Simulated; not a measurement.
# The substitutional impurity Sb_Li in LiTaF6 (R-3) at charge +2, part 2 of 2

How does the lattice of LiTaF6 (R-3) respond to Sb_Li at charge +2, and which states lie at the filling edge? The model is a cell of 64 host atoms with 1 Li taken out and 1 Sb put in.

Plane-wave PAW DFT, LDA; relaxation and single points of a defect supercell at fixed charge in a uniform background.

So far: Starting point; Relaxation, LDA.

### 3. Single point

Level of this step: plane-wave PAW DFT, LDA; single point of a charged defect supercell on the structure relaxed with LDA.

This run also reports how far each state near the gap is spread.

Input file qp2.point/input.yaml:

```yaml
crystal:
  checkpoint: "../qp2.relax.run"
  host: checkpoint
total_charge: 2
basis:
  ecutwfc: 420
  xc_grid: 2
hamiltonian:
  xc: lda
kpoints:
  mp_grid: { grid: [1, 1, 1], shift: [0.25, 0.25, 0.25] }
scf:
  occupations: { method: fermi_dirac, width: 0.01 }
  max_iter: 60
output:
  forces: true
  eigenvalues: true
  charged_corrections:
    epsilon: 2.33
    static_epsilon: [6.24, 6.24, 6.42]
    defect_position: [0.25, 0.75, 0.75]
  eigenstates: { localisation: true }
  populations: true
  band_densities: [{ bands: [v1, v1] }, { bands: [c1, c1] }]
  write_density: true
  write_potential: true
  volumetric_format: npy
checkpoint:
  write: "../qp2.point.run"
  compress: false
  write_wavefunctions: false
  write_every: 100000
```

Launch:

```sh
> dft run input.yaml --threads 4 --pin off --max-ram 6594MiB --backend cpu --events-out ev --progress --plain --runs-dir out
```

Numbers of over 12 decimals in the logs are rounded to 6 here.

The log of the run:

```text
[...]
crystal.checkpoint: the structure is that of <dir>, a `relax` run, at its step 12: its result, under lda at a charge of 2 e; 64 atoms read, 0 with a starting moment; no density is read with it (checkpoint.read); crystal.structure_sha256 for this input is
[...]
Crystal: 64 atoms, lattice volume = 779.824 Å³
Basis set: ecut = 420 eV, 15251 PW (Γ), exchange–correlation on 144×144×144 points (8 copies of the dense FFT grid, shifted against one another)
Bands: 301, of which v1, the nominal top of the filled ones, is band 237 counted from 1 (236 counted from 0)
Symmetry: 1 space group operations
[...]
k-points: 1
[...]
SCF iter   1: F=—  HF=-123388.385937 eV  |F-HF|=—  |Δ(HF+E_count)|=         —  Δρ=1.07e-2  dr2=9.20e-1  ethr=1.77e-3  ⟨swp⟩=6.0  Hψ=1278  notcnv=0  defer=5
[...]
SCF iter   9: F=-123388.126464 eV  HF=-123388.126464 eV  |F-HF|=6.07e-9  |Δ(HF+E_count)|=   1.62e-7  Δρ=1.80e-6  dr2=2.49e-8  ethr=2.11e-11  ⟨swp⟩=15.0  Hψ=2344  notcnv=0
SCF 1 converged in 9 iterations: F = -123388.126464 eV  dr2 = 2.49e-8
[...]
SCF converged after 9 iterations
Free energy (F): -123388.126464 eV
[...]
Internal energy: -123388.126464 eV  (E = F + TS)
E sigma→0 (E₀):  -123388.126464 eV
Fermi energy:    5.001587 eV
[...]
--- Forces (eV/Å), atoms counted from 1 ---
  atom   1  Li     0.00013806     0.00165988    -0.00091133
  atom   2  Ta    -0.00080466     0.00170312    -0.00128697
  [... 3 atoms left out ...]
  atom   6  F      0.00296897    -0.00281597     0.00018599
  [... 18 atoms left out ...]
  atom  25  Sb    -0.00670640     0.00337118    -0.01136104
  [... 1 atom left out ...]
  atom  27  F      0.00287089    -0.00331864     0.00485118
  atom  28  F     -0.00216586    -0.00079917     0.00355200
  atom  29  F      0.00297269    -0.00047470     0.00285413
  atom  30  F      0.00083652     0.00157103    -0.00022871
  atom  31  F      0.00223461    -0.00140544    -0.00085814
  atom  32  F      0.00208848    -0.00237319    -0.00146548
  [... 14 atoms left out ...]
  atom  47  F     -0.00000110     0.00045868    -0.00122128
  [... 8 atoms left out ...]
  atom  56  F     -0.00015285     0.00075355     0.00079452
  [... 8 atoms left out ...]
  max |Σ_I F_I| component: 1.42e-5 eV/Å
--- Charged-cell corrections in eV (Makov–Payne, q = +2.000 e, ε = 2.330 of the electrons, [6.240, 6.240, 6.420] with the ions) ---
[...]
E_corr1          = +3.874560  (monopole, q²α_M/2εL)
  F Makov-Payne    = n/a  (the rows are of the electrons' constant alone; dft place-levels tells what screens the charge)
[...]
--- Band table (eV) ---
[...]
--- Löwdin populations: 64 sites ---
  site symbol       q [e]
     0     Li      2.2693
     1     Ta     10.9380
  [... 3 atoms left out ...]
     5      F      7.4086
  [... 18 atoms left out ...]
    24     Sb     13.2187
  [... 1 atom left out ...]
    26      F      7.4177
    27      F      7.4176
    28      F      7.4175
    29      F      7.4135
    30      F      7.4133
    31      F      7.4136
  [... 14 atoms left out ...]
    46      F      7.4081
  [... 8 atoms left out ...]
    55      F      7.4082
  [... 8 atoms left out ...]
  spilling = 0.003860 (of n_electrons = 474.000000)
--- Band densities, each state counted as filled ---
  window                                       electrons  max residual (eV)  cut levels
  bands: [v1, v1]                               2.000000            8.1e-10           0
  bands: [c1, c1]                               2.000000             3.3e-5           0
```

It took 11 s on 4 threads of Intel Xeon Platinum 8488C (Sapphire Rapids), shared host; peak memory 1.6 GiB; 41 s of CPU time.

In the SCF lines HF is the Harris–Foulkes energy and dr2 the Hartree energy of the density residual, in eV; the loop may stop once dr2 is under the threshold and the program's other checks hold. Hψ counts applications of the Hamiltonian.

States next to the filling edge at the first k-point, on the run's own zero (eigenstates.tsv). The participation number counts the atoms that a state is spread over, of 64; bands count from 0.

```tsv
spin	band	energy (eV)	occupation	participation	largest share on	share
both	231	1.320	2.00	12.0	F48	0.12
both	232	1.350	2.00	13.8	F63	0.09
both	233	1.356	2.00	14.0	F51	0.10
both	234	1.384	2.00	16.4	F21	0.08
both	235	1.391	2.00	17.1	F7	0.08
both	236	2.659	2.00	6.8	Sb25	0.29
both	237	7.344	0.00	13.9	Ta2	0.14
both	238	7.427	0.00	13.9	Ta42	0.16
both	239	7.430	0.00	13.1	Ta2	0.17
both	240	7.535	0.00	7.8	Ta10	0.26
both	241	7.536	0.00	8.8	Ta58	0.25
```

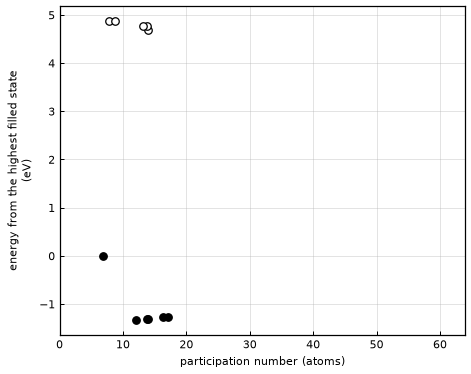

States next to the filling edge at the first k-point: energy against spread. Filled marks are occupied, open marks empty.

Under LDA at one point at (¼, ¼, ¼), the highest filled state is spread over 7 of 64 atoms, and the lowest empty one, 4.69 eV above it, is spread over 14 of 64 atoms.

Löwdin populations of the atoms near the centre, and their excess over far atoms of the same element, which can also hold differences between inequivalent host sites (the log counts sites from 0):

```tsv
atom	distance from the centre (Å)	electrons	excess
Sb25	0.16	13.219	-
F29	2.02	7.418	0.008
F28	2.03	7.418	0.008
F27	2.03	7.418	0.008
F30	2.29	7.413	0.004
F31	2.29	7.413	0.004
F32	2.30	7.414	0.004
F6	3.48	7.409	-0.001
```

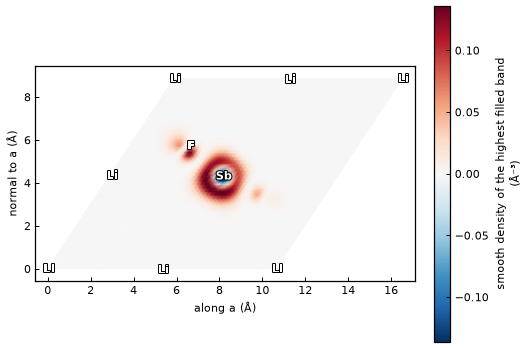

Smooth density of the highest filled band in the ac plane at fractional y = 0.750, through the centre, with atoms of Li and Sb and F within 0.45 Å of it.

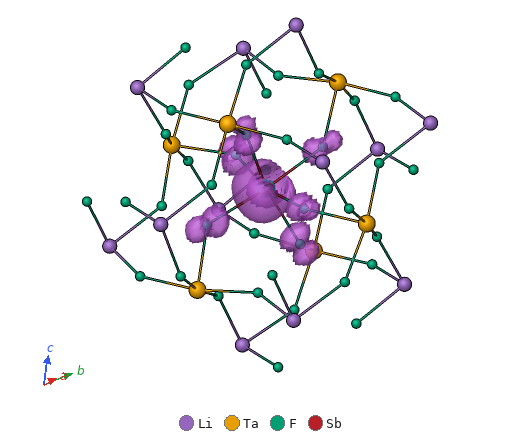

Surfaces of smooth density of the highest filled band = ±0.095 Å⁻³, which hold about 50 % of the integral of its size. The two colours are the two signs. Atoms within 5.5 Å of the centre are drawn.

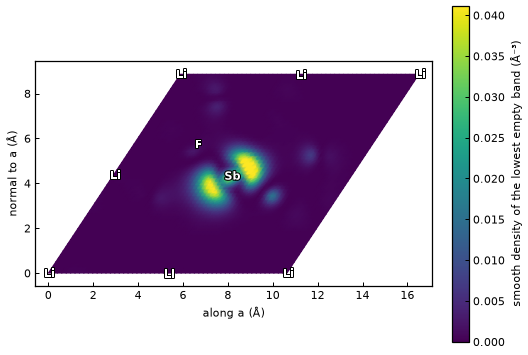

Smooth density of the lowest empty band in the ac plane at fractional y = 0.750, through the centre, with atoms of Li and Sb and F within 0.45 Å of it.

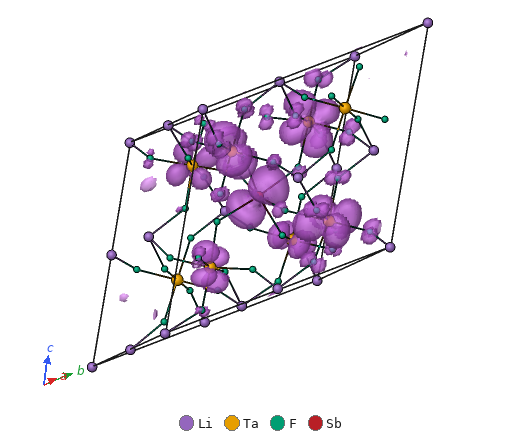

Surface of smooth density of the lowest empty band = 0.015 Å⁻³, which holds about 70 % of the integral of its size. Bonds to atoms that aren't drawn are left out.

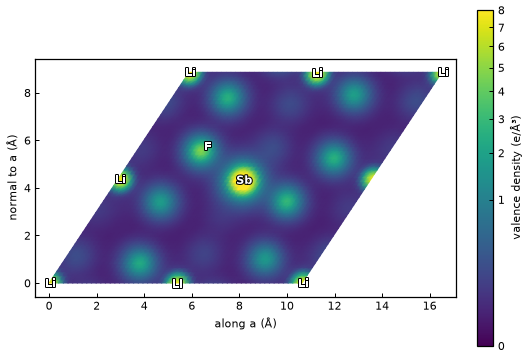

Valence density in the ac plane at fractional y = 0.750, through the centre, with atoms of Li and Sb and F within 0.45 Å of it. It is the smooth field of the valence electrons, not physical close to the nuclei. The colour scale is stretched toward low values.

### 4. A twin run

The first relaxation is repeated from another random start, with a change in its input.

Input file qp2.try0/input.yaml:

```yaml
crystal:
  lattice:
    - [2.51335179, 1.45108435, 4.45460915]
    - [-2.51335179, 1.45108435, 4.45460915]
    - [0.0, -2.90216864, 4.45460916]
  atoms:
    - { symbol: Li, position: [0.5, 0.5, 0.5] }
    - { symbol: Ta, position: [0.0, 0.0, 0.0] }
    - { symbol: F, position: [0.63733925, 0.24706806, 0.86987386] }
    - { symbol: F, position: [0.24706806, 0.86987386, 0.63733925] }
    - { symbol: F, position: [0.86987386, 0.63733925, 0.24706806] }
    - { symbol: F, position: [0.36266075, 0.75293194, 0.13012614] }
    - { symbol: F, position: [0.75293194, 0.13012614, 0.36266075] }
    - { symbol: F, position: [0.13012614, 0.36266075, 0.75293194] }
  supercell: [2, 2, 2]
  defects: [{ substitution: { at: 24, symbol: Sb } }]
total_charge: 2
basis:
  ecutwfc: 420
  xc_grid: 2
hamiltonian:
  xc: lda
kpoints:
  mp_grid: { grid: [1, 1, 1], shift: [0.25, 0.25, 0.25] }
scf:
  occupations: { method: fixed }
  max_iter: 60
output:
  forces: true
  charged_corrections:
    epsilon: 2.33
    static_epsilon: [6.24, 6.24, 6.42]
    defect_position: [0.25, 0.75, 0.75]
relax:
  f_tol: 0.02
  max_steps: 40
  random_displacement: { seed: 6259 }
magnetization:
  spin_polarized: true
  initial_magnetization: 2
  spin_locking: { lock_magnetization: hard }
```

The log of the run:

```text
[...]
Crystal: 64 atoms, lattice volume = 779.824 Å³
Basis set: ecut = 420 eV, 15251 PW (Γ), exchange–correlation on 144×144×144 points (8 copies of the dense FFT grid, shifted against one another)
Bands: 302, of which v1, the nominal top of the filled ones, is band 237 counted from 1 (236 counted from 0)
Symmetry: 1 space group operations
k-points: 1
[...]
Starting moments: Σ|m| = 2 μB on 64 of 64 sites
[...]
SCF iter   1: F=—  HF=-123399.513912 eV  |F-HF|=—  |Δ(HF+E_count)|=         —  Δρ=4.12e-2 (↑4.12e-2 ↓4.07e-2)  dr2=6.94e1  dr2_m=2.80e-1  M=2.000 μB ∫|m|=2.116 μB  β_m=0.30  ethr=3.10e-3  ⟨swp⟩=4.0  Hψ=2210  notcnv=0  defer=114
[...]
spin=Collinear: Resta preconditioning applied to the charge; magnetization (m = ρ↑ − ρ↓) channel mixes plain (no charge-response kernel on spin).
SCF iter   2: F=—  HF=-123385.923140 eV  |F-HF|=—  |Δ(HF+E_count)|=    1.36e1  Δρ=2.24e-2 (↑2.21e-2 ↓2.24e-2)  dr2=1.83e1  dr2_m=2.09e-1  M=2.000 μB ∫|m|=2.107 μB  β_m=0.42  ethr=3.10e-3  ⟨swp⟩=3.0  Hψ=1083  notcnv=0  defer=118
[...]
SCF iter  17: F=-123379.029517 eV  HF=-123379.029517 eV  |F-HF|=3.14e-7  |Δ(HF+E_count)|=   1.59e-7  Δρ=4.80e-6 (↑4.80e-6 ↓2.28e-6)  dr2=4.33e-7  dr2_m=3.40e-8  M=2.000 μB ∫|m|=2.086 μB  ethr=4.67e-10  ⟨swp⟩=2.0  Hψ=1086  notcnv=0
SCF 1 converged in 17 iterations: F = -123379.029517 eV  dr2 = 4.33e-7
[...]
relax step   1: F+E_penalty+E_count = -123379.02951696 eV  Δ(F+E_penalty+E_count) = +0.000e0 eV  max|allowed force component| = 6.728e0 eV/Å  Δτ_max = 0.0000 Å  (17 SCF iters, dr2 threshold 1.00e-5 eV, accepted)
[...]
relax step   2: F+E_penalty+E_count = -123383.14314521 eV  Δ(F+E_penalty+E_count) = -4.114e0 eV  max|allowed force component| = 1.394e0 eV/Å  Δτ_max = 0.1779 Å  (12 SCF iters, dr2 threshold 1.00e-4 eV, accepted)
[...]
relax step   5: F+E_penalty+E_count = -123383.90506495 eV  Δ(F+E_penalty+E_count) = -8.869e-3 eV  max|allowed force component| = 1.904e-2 eV/Å  Δτ_max = 0.0297 Å  (13 SCF iters, dr2 threshold 7.95e-7 eV, accepted)
[...]
relax step   6: F+E_penalty+E_count = -123383.90506498 eV  Δ(F+E_penalty+E_count) = -2.746e-8 eV  max|allowed force component| = 1.908e-2 eV/Å  Δτ_max = 0.0000 Å  (3 SCF iters, accepted)
NSCF: frozen V_eff on 1 k-points
[...]
SCF converged after 3 iterations
Magnetization: 2.0000 μB (238.0000 up, 236.0000 down)
Absolute magnetization: 2.0469 μB (∫|ρ↑−ρ↓|, with the PAW one-centre terms)
[...]
Per-site moments (μB) at R_I (Å): [(2.8337186729842997e-5, 0.789374), (0.058121, 0.768784), (0.000589562, 0.778506), [... 61 left out ...]
Free energy (F): -123383.905065 eV
[...]
Internal energy: -123383.905065 eV  (E = F + TS)
E sigma→0 (E₀):  -123383.905065 eV
Fermi energy:    5.580437 (↑ 7.449007, ↓ 1.436501) eV
[...]
--- Forces (eV/Å), atoms counted from 1 ---
  atom   1  Li    -0.00352788    -0.00348995    -0.00444634
  atom   2  Ta     0.00925423     0.01010320     0.01172106
  [... 3 atoms left out ...]
  atom   6  F      0.00419330    -0.00239773     0.00394036
  [... 18 atoms left out ...]
  atom  25  Sb     0.00088072    -0.00209138     0.00193107
  [... 1 atom left out ...]
  atom  27  F     -0.01097808     0.01052182    -0.00180020
  atom  28  F      0.01468445     0.00444352    -0.00195189
  atom  29  F      0.00199152    -0.01907929    -0.00001808
  atom  30  F      0.01105378    -0.00611962    -0.00294090
  atom  31  F     -0.01664678    -0.00867412     0.00432887
  atom  32  F      0.00021742     0.01472398     0.00288282
  [... 14 atoms left out ...]
  atom  47  F     -0.00226630    -0.00381132     0.00448649
  [... 8 atoms left out ...]
  atom  56  F      0.00284196     0.00109291    -0.00102608
  [... 8 atoms left out ...]
  max |Σ_I F_I| component: 8.44e-6 eV/Å
[...]
--- Band table (eV) ---
[...]
--- Relaxed structure (6 steps of the walk, 6 accepted, 0 SCFs on fresh bases) ---
  F+E_penalty+E_count = -123383.90506498 eV   max|allowed force component| = 1.908e-2 eV/Å
  atoms:
    - { symbol: Li, position: [0.250540, 0.250619, 0.248619] }
    - { symbol: Ta, position: [-0.013479, 0.007577, 0.016092] }
    [... 3 atoms left out ...]
    - { symbol: F, position: [0.181649, 0.396186, 0.054755] }
    [... 18 atoms left out ...]
    - { symbol: Sb, position: [0.250291, 0.750669, 0.748678] }
    [... 1 atom left out ...]
    - { symbol: F, position: [0.307557, 0.620574, 0.951777] }
    - { symbol: F, position: [0.120093, 0.953663, 0.806076] }
    - { symbol: F, position: [0.453180, 0.808234, 0.618543] }
    - { symbol: F, position: [0.192726, 0.880675, 0.545874] }
    - { symbol: F, position: [0.380061, 0.547704, 0.691175] }
    - { symbol: F, position: [0.047534, 0.693073, 0.878501] }
    [... 14 atoms left out ...]
    - { symbol: F, position: [0.895436, 0.057088, 0.679924] }
    [... 8 atoms left out ...]
    - { symbol: F, position: [0.555882, 0.682350, 0.394005] }
    [... 8 atoms left out ...]
```

It took 1.9 min on 4 threads; peak memory 2.6 GiB.

The change under test: higher spin. Keys that steer the run, such as step limits, occupations and the start, can differ too, as the input shows.

Relaxation path:

```tsv
step	energy less that of the first step (eV)	largest force component (eV/Å)
1	0.0000	6.7279
2	-4.1136	1.3935
3	-4.7388	0.5044
4	-4.8667	0.1128
5	-4.8755	0.0190
6	-4.8755	0.0191
```

The atoms that moved most (Å, from the sites as typed, ahead of the random displacement, the mean shift of all atoms taken out):

```tsv
atom	dx	dy	dz	length
F36	0.011	0.191	-0.034	0.194
F40	-0.158	0.107	0.036	0.194
F39	-0.014	-0.191	0.034	0.194
F37	0.160	-0.105	-0.034	0.194
F38	0.170	0.082	0.036	0.193
F35	-0.171	-0.081	-0.031	0.192
Ta42	-0.052	0.150	0.099	0.187
Ta2	-0.103	-0.120	0.096	0.185
```

With the change (higher spin) the relaxation ends 4.221 eV above the first.

From the caveats of place-levels on the LDA run of this state at one point at (¼, ¼, ¼), each cut to its opening words:

- charge +2: how wide its charge is, is not read beside other atoms or cores, and a band state would take no correction
- charge +2: its alignment with the host at atomic sites is doubtful: the mean over the far sites moves by -0.6000 eV from their farther parts to their nearer, more than [...]
- charge +2: its displacements don't fall off away from the defect: farther atoms stand 0.043 Å off the host's places

The relaxation ends 76 meV an atom lower than the displaced start, with a largest force component of 0.019 eV/Å.

### 5. What came out

| Item | Value |
| --- | --- |
| charge | +2 |
| total moment | none, the run has no spin polarisation |
| energy gained in the first finished relaxation of this state as set up | 6.69 eV, from the randomly displaced start |
| largest displacement from the ideal sites | 0.43 Å |
| neighbours of Sb25 | F 2.13, F 2.13, F 2.13, F 2.21, F 2.21, F 2.21 Å |
| correction by place-levels, image charge and alignment (LDA) | 1.92 eV |
| move of Sb25 off its site | 0.16 Å |
| highest filled state at the first k-point | spread over 7 of 64 atoms |
| lowest empty state at the first k-point | 4.69 eV above it, spread over 14 of 64 atoms |

**Reading.** At charge +2 the cell relaxes by 6.69 eV from its start (a figure that depends in part on that start) in its first finished relaxation; after the last one (LDA) atoms stand up to 0.43 Å from the ideal sites; at the first k-point the highest filled state is spread over 7 of 64 atoms and the lowest empty one lies 4.69 eV above it. place-levels (LDA) holds charge +2 at 0 μB, and puts (+2/+1) at 5.34 eV (no change of the lowest state) above the valence top, with a gap of 6.55 eV. The energy fell by 6.692 eV from the randomly displaced start; against the sites as typed, F32 ends farthest off, by 0.43 Å, once the mean shift is taken out. With the change (higher spin) the relaxation ends 4.221 eV above the first. Keep in mind: one k-point off the zone centre stands for the whole zone; LDA makes the gap too small and tends to spread out bound carriers; spin–orbit coupling, which can matter with heavy atoms, is left out.

[Logs are printed without paths, hosts, clocks, repeated set-up lines and the standing remarks that a program may print on its own settings, such as how far it seeks lower states.]

[Hosts, paths, dates, database ids (printed as entryN), source tags and the programs' standing remarks are cut or masked in the printed files.]

[A defect's name tells the site on which it was built; relaxed atoms can leave that site.]

[For some hosts the program warned that the k-mesh of the response run may be too coarse for force constants and the static dielectric constant; such warnings are not shown here.]
